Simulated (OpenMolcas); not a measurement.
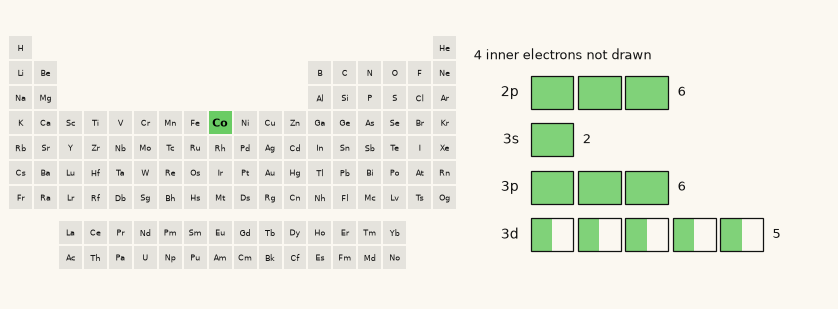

Left, the place of cobalt in the periodic table; right, the outer shells of the leading configuration of the lowest level: a box for each of the 2l + 1 orbitals, shaded by the share of the shell that is filled, with the electron count at the right.

# Run report: Co⁴⁺, multiconfigurational calculation (part 1 of 2)

System: Co⁴⁺, among 8 point charges of −1.6 e at 1.7 Å, cube (Oh), whose field is part of the energies.
Method: state-averaged CASSCF, active space 5 electrons in the shell 3d, basis ANO-RCC-VDZP, DKH2 scalar Hamiltonian, spin-orbit coupling by RASSI with atomic mean-field integrals (OpenMolcas).

Input:
```
&GATEWAY
Coord
1

Co 0.0 0.0 0.0
Basis=ANO-RCC-VDZP
Group=XYZ
NoMove
AngMom=0.0 0.0 0.0
AMFI
XField
4 Angstrom 0
0.981495 0.981495 0.981495 -1.600000
0.981495 0.981495 -0.981495 -1.600000
0.981495 -0.981495 0.981495 -1.600000
0.981495 -0.981495 -0.981495 -1.600000
&SEWARD
&RASSCF
FileOrb=start.orb
Symmetry=1
Spin=6
nActEl=5 0 0
Inactive=3 6
Ras2=5 0
CIRoot=1 1 1
SDav=1
CIMx=300
Iter=120 100
PrWF=0.3
OrbListing=Nothing
MaxOrb=0
>>> COPY $Project.JobIph JOB001
&RASSCF
FileOrb=start.orb
Symmetry=1
Spin=4
nActEl=5 0 0
Inactive=3 6
Ras2=5 0
CIRoot=24 24 1
SDav=24
CIMx=300
Iter=120 100
PrWF=0.3
OrbListing=Nothing
MaxOrb=0
>>> COPY $Project.JobIph JOB002
&RASSCF
FileOrb=start.orb
Symmetry=1
Spin=2
nActEl=5 0 0
Inactive=3 6
Ras2=5 0
CIRoot=75 75 1
SDav=75
CIMx=300
Iter=120 100
PrWF=0.3
OrbListing=Nothing
MaxOrb=0
>>> COPY $Project.JobIph JOB003
&RASSI
NrOfJobIphs=3 1 24 75
1
1 2 3 4 5 6 7 8 9 10 11 12 13 14 15 16 17 18 19 20 21 22 23 24
1 2 3 4 5 6 7 8 9 10 11 12 13 14 15 16 17 18 19 20 21 22 23 24 25 26 27
28 29 30 31 32 33 34 35 36 37 38 39 40 41 42 43 44 45 46 47 48 49 50 51
52 53 54 55 56 57 58 59 60 61 62 63 64 65 66 67 68 69 70 71 72 73 74 75
IphNames
JOB001
JOB002
JOB003
EJob
SpinOrbit
DIPRint=1.0
SOCoupling=1000.0
Subsets=2
Property=9
'ANGMOM' 1 'ANGMOM' 2 'ANGMOM' 3 'MLTPL  1' 1 'MLTPL  1' 2 'MLTPL  1' 3
'AMFI' 1 'AMFI' 2 'AMFI' 3
SOProperty=3
'ANGMOM' 1 'ANGMOM' 2 'ANGMOM' 3
```

The file start.orb holds starting orbitals from an earlier step. A driver script formed the levels outside the program, from RASSI's spin-orbit matrix and the active-space energies, averaged over the components of each term or state.

Hardware: 1 thread of Arm Neoverse V1, 24 GiB of memory available, shared host.

Launched with:
```bash
OMP_NUM_THREADS=1 MOLCAS_MEM=1689 MOLCAS_PROJECT=a pymolcas a.inp > a.log  # once for each step of the input, in one work folder
```

Log (extracts):
```
--- SEWARD ---
Basis set label: CO.ANO-RCC...5S4P2D1F.

      Electronic valence basis set:
      ------------------
      Associated Effective Charge  27.000000 au
      Associated Actual Charge     27.000000 au
      Nuclear Model: Point charge

      Shell  nPrim  nBasis  Cartesian Spherical Contaminant
         s      21       5        X
         p      15       4        X
         d      10       2                 X
         f       6       1                 X
                  Relativistic Douglas-Kroll-Hess integrals:
                    - DKH order of Hamiltonian: 2
                    - DKH order of Properties : 0
                  Atomic mean-field integrals
--- RASSCF ---
Wave function specifications:
      -----------------------------

      Number of closed shell electrons          18
      Number of electrons in active shells       5
      Max number of holes in RAS1 space          0
      Max nr of electrons in RAS3 space          0
      Number of inactive orbitals                9
      Number of active orbitals                  5
      Number of secondary orbitals              20
      Spin quantum number                      2.5
      State symmetry                             1
Orbital specifications:
      -----------------------

      Symmetry species                           1   2
                                                ag  au
      Frozen orbitals                            0   0
      Inactive orbitals                          3   6
      Active orbitals                            5   0
      RAS1 orbitals                              0   0
      RAS2 orbitals                              5   0
      RAS3 orbitals                              0   0
      Secondary orbitals                         7  13
      Deleted orbitals                           0   0
      Number of basis functions                 15  19
      Number of CSFs                             1
      Number of root(s) required                 1
      Iter CI   SX   CI       RASSCF       Energy    max ROT     max BLB   max BLB  Level Ln srch  Step   QN
          iter iter root      energy       change     param      element    value   shift minimum  type update
 Nr of preliminary CI iterations:   1
      Total energies have been shifted. Add                -1000.00 au
        1   1    6    1  -403.23316897    0.00E+00  -2.10E-01*   5  11 2 -7.20E-01*  0.29   0.00    SX    NO
        2   1    5    1  -403.95457689   -7.21E-01*  2.18E-02    4  10 2  2.79E-01*  0.75   0.00    SX    NO
        3   1    5    1  -403.97594538   -2.14E-02* -9.55E-03    5  12 1  2.39E-02*  0.69   0.00    SX    NO
        4   1    4    1  -403.97715025   -1.20E-03* -1.16E-03    6  12 2  1.49E-02*  0.71   0.00    SX    NO
        5   1    4    1  -403.97722529   -7.50E-05* -6.76E-04    6  12 2  1.63E-03*  0.71   1.19    QN   YES
        6   1    4    1  -403.97723061   -5.32E-06* -2.60E-05    5   8 2 -1.04E-04*  0.71   0.98    QN   YES
        7   1    3    1  -403.97723062   -1.04E-08*  2.71E-06    4   7 2 -1.98E-05   0.71   1.10    QN   YES
        8   1    3    1  -403.97723062   -2.89E-10   1.04E-06    8  15 1  2.17E-06   0.71   1.13    QN   YES
      Convergence after  8 iterations
        9   1    3    1  -403.97723062   -6.82E-12   1.04E-06    6  13 1  2.85E-07   0.71   1.13    QN   YES
      Natural orbitals and occupation numbers for root  1
      sym 1:   1.000000   1.000000   1.000000   1.000000   1.000000
::    RASSCF root number  1 Total energy:  -1403.97723062
--- RASSCF ---
Wave function specifications:
      -----------------------------

      Number of closed shell electrons          18
      Number of electrons in active shells       5
      Max number of holes in RAS1 space          0
      Max nr of electrons in RAS3 space          0
      Number of inactive orbitals                9
      Number of active orbitals                  5
      Number of secondary orbitals              20
      Spin quantum number                      1.5
      State symmetry                             1
Orbital specifications:
      -----------------------

      Symmetry species                           1   2
                                                ag  au
      Frozen orbitals                            0   0
      Inactive orbitals                          3   6
      Active orbitals                            5   0
      RAS1 orbitals                              0   0
      RAS2 orbitals                              5   0
      RAS3 orbitals                              0   0
      Secondary orbitals                         7  13
      Deleted orbitals                           0   0
      Number of basis functions                 15  19
      Number of CSFs                            24
      Number of root(s) required                24
      Iter CI   SX   CI       RASSCF       Energy    max ROT     max BLB   max BLB  Level Ln srch  Step   QN
          iter iter root      energy       change     param      element    value   shift minimum  type update
 Nr of preliminary CI iterations:   1
      Total energies have been shifted. Add                -1000.00 au
        1   1    3    0  -403.73175950    0.00E+00   1.08E-02    8  15 1 -2.52E-02*  0.70   0.00    SX    NO
        2   1    4    0  -403.73309875   -1.34E-03*  1.21E-03    6  10 2 -1.55E-02*  0.68   0.00    SX    NO
        3   1    4    0  -403.73317659   -7.78E-05*  6.38E-04    6  13 1 -1.48E-03*  0.69   0.00    SX    NO
        4   1    4    0  -403.73318168   -5.09E-06*  7.44E-05    6  10 2 -9.01E-04*  0.68   0.00    SX    NO
        5   1    3    0  -403.73318203   -3.55E-07* -5.92E-05    6  10 2 -1.15E-04*  0.68   1.26    QN   YES
        6   1    3    0  -403.73318206   -2.79E-08* -3.58E-06    7  14 1  9.21E-06   0.68   0.96    QN   YES
        7   1    2    0  -403.73318206   -1.27E-10  -3.75E-07    6  10 2  1.24E-06   0.68   1.02    QN   YES
      Convergence after  7 iterations
        8   1    2    0  -403.73318206   -4.55E-12  -3.75E-07    6  13 1 -3.08E-07   0.68   1.02    QN   YES
      Natural orbitals and occupation numbers for root  1
      sym 1:   0.984712   0.420009   1.586051   1.078189   0.931039
      Natural orbitals and occupation numbers for root  2
      sym 1:   0.528704   0.814517   1.482723   0.990623   1.183433
      Natural orbitals and occupation numbers for root  3
      sym 1:   0.512233   0.830363   0.991301   1.496966   1.169137
::    RASSCF root number  1 Total energy:  -1403.79055918
::    RASSCF root number  2 Total energy:  -1403.79055918
::    RASSCF root number  3 Total energy:  -1403.79055918
::    RASSCF root number  4 Total energy:  -1403.78501478
::    RASSCF root number  5 Total energy:  -1403.78493324
::    RASSCF root number  6 Total energy:  -1403.78493324
::    RASSCF root number  7 Total energy:  -1403.78493324
::    RASSCF root number  8 Total energy:  -1403.78463279
::    RASSCF root number  9 Total energy:  -1403.78463279
::    RASSCF root number 10 Total energy:  -1403.74904201
::    RASSCF root number 11 Total energy:  -1403.74904201
::    RASSCF root number 12 Total energy:  -1403.74904201
::    RASSCF root number 13 Total energy:  -1403.73907053
::    RASSCF root number 14 Total energy:  -1403.73907053
::    RASSCF root number 15 Total energy:  -1403.73907053
::    RASSCF root number 16 Total energy:  -1403.73844493
::    RASSCF root number 17 Total energy:  -1403.73844493
::    RASSCF root number 18 Total energy:  -1403.65791299
::    RASSCF root number 19 Total energy:  -1403.65275834
::    RASSCF root number 20 Total energy:  -1403.65275834
::    RASSCF root number 21 Total energy:  -1403.65275834
::    RASSCF root number 22 Total energy:  -1403.65273213
::    RASSCF root number 23 Total energy:  -1403.65273213
::    RASSCF root number 24 Total energy:  -1403.65273213
--- RASSCF ---
Wave function specifications:
      -----------------------------

      Number of closed shell electrons          18
      Number of electrons in active shells       5
      Max number of holes in RAS1 space          0
      Max nr of electrons in RAS3 space          0
      Number of inactive orbitals                9
      Number of active orbitals                  5
      Number of secondary orbitals              20
      Spin quantum number                      0.5
      State symmetry                             1
Orbital specifications:
      -----------------------

      Symmetry species                           1   2
                                                ag  au
      Frozen orbitals                            0   0
      Inactive orbitals                          3   6
      Active orbitals                            5   0
      RAS1 orbitals                              0   0
      RAS2 orbitals                              5   0
      RAS3 orbitals                              0   0
      Secondary orbitals                         7  13
      Deleted orbitals                           0   0
      Number of basis functions                 15  19
      Number of CSFs                            75
      Number of root(s) required                75
      Iter CI   SX   CI       RASSCF       Energy    max ROT     max BLB   max BLB  Level Ln srch  Step   QN
          iter iter root      energy       change     param      element    value   shift minimum  type update
 Nr of preliminary CI iterations:   1
      Total energies have been shifted. Add                -1000.00 au
        1   1    3    0  -403.58761307    0.00E+00   6.13E-03    4  11 1 -1.53E-02*  0.68   0.00    SX    NO
        2   1    4    0  -403.58810393   -4.91E-04* -7.45E-04    6  10 2 -9.57E-03*  0.67   0.00    SX    NO
        3   1    4    0  -403.58813300   -2.91E-05*  3.61E-04    6  13 1 -8.37E-04*  0.67   0.00    SX    NO
        4   1    4    0  -403.58813489   -1.90E-06*  4.34E-05    6  10 2 -5.61E-04*  0.67   0.00    SX    NO
        5   1    3    0  -403.58813503   -1.31E-07*  3.20E-05    6  10 2 -6.44E-05   0.67   1.23    QN   YES
        6   1    3    0  -403.58813504   -1.01E-08*  1.92E-06    4  11 1  4.91E-06   0.67   0.96    QN   YES
        7   1    2    0  -403.58813504   -3.75E-11   1.68E-07    6  10 2  5.44E-07   0.67   1.02    QN   YES
      Convergence after  7 iterations
        8   1    2    0  -403.58813504   -2.27E-13   1.68E-07    6  13 1 -1.37E-07   0.67   1.02    QN   YES
      Natural orbitals and occupation numbers for root  1
      sym 1:   0.929745   0.568372   1.518316   0.565109   1.418459
      Natural orbitals and occupation numbers for root  2
      sym 1:   0.572676   0.922069   1.519791   0.572980   1.412483
      Natural orbitals and occupation numbers for root  3
      sym 1:   0.568570   0.565181   1.418334   0.929572   1.518343
::    RASSCF root number  1 Total energy:  -1403.71014125
::    RASSCF root number  2 Total energy:  -1403.71014125
::    RASSCF root number  3 Total energy:  -1403.71014125
::    RASSCF root number  4 Total energy:  -1403.70675196
::    RASSCF root number  5 Total energy:  -1403.70675196
::    RASSCF root number  6 Total energy:  -1403.70675196
::    RASSCF root number  7 Total energy:  -1403.70653563
::    RASSCF root number  8 Total energy:  -1403.70433021
::    RASSCF root number  9 Total energy:  -1403.70433021
::    RASSCF root number 10 Total energy:  -1403.70433021
::    RASSCF root number 11 Total energy:  -1403.70340085
::    RASSCF root number 12 Total energy:  -1403.70314079
::    RASSCF root number 13 Total energy:  -1403.70314079
::    RASSCF root number 14 Total energy:  -1403.67688522
::    RASSCF root number 15 Total energy:  -1403.67688522
::    RASSCF root number 16 Total energy:  -1403.67688522
::    RASSCF root number 17 Total energy:  -1403.66801313
::    RASSCF root number 18 Total energy:  -1403.66801313
::    RASSCF root number 19 Total energy:  -1403.66103014
::    RASSCF root number 20 Total energy:  -1403.66103014
::    RASSCF root number 21 Total energy:  -1403.66103014
::    RASSCF root number 22 Total energy:  -1403.65605530
::    RASSCF root number 23 Total energy:  -1403.65402587
::    RASSCF root number 24 Total energy:  -1403.65402587
::    RASSCF root number 25 Total energy:  -1403.65402587
::    RASSCF root number 26 Total energy:  -1403.64170334
::    RASSCF root number 27 Total energy:  -1403.64170334
::    RASSCF root number 28 Total energy:  -1403.64170334
::    RASSCF root number 29 Total energy:  -1403.63960734
::    RASSCF root number 30 Total energy:  -1403.63960734
```

(Continued in part 2.) Outcome of the run: converged.

The OpenMolcas run behind this needed 24 s of wall time on one thread of Arm Neoverse V1. The machine was shared with other jobs.
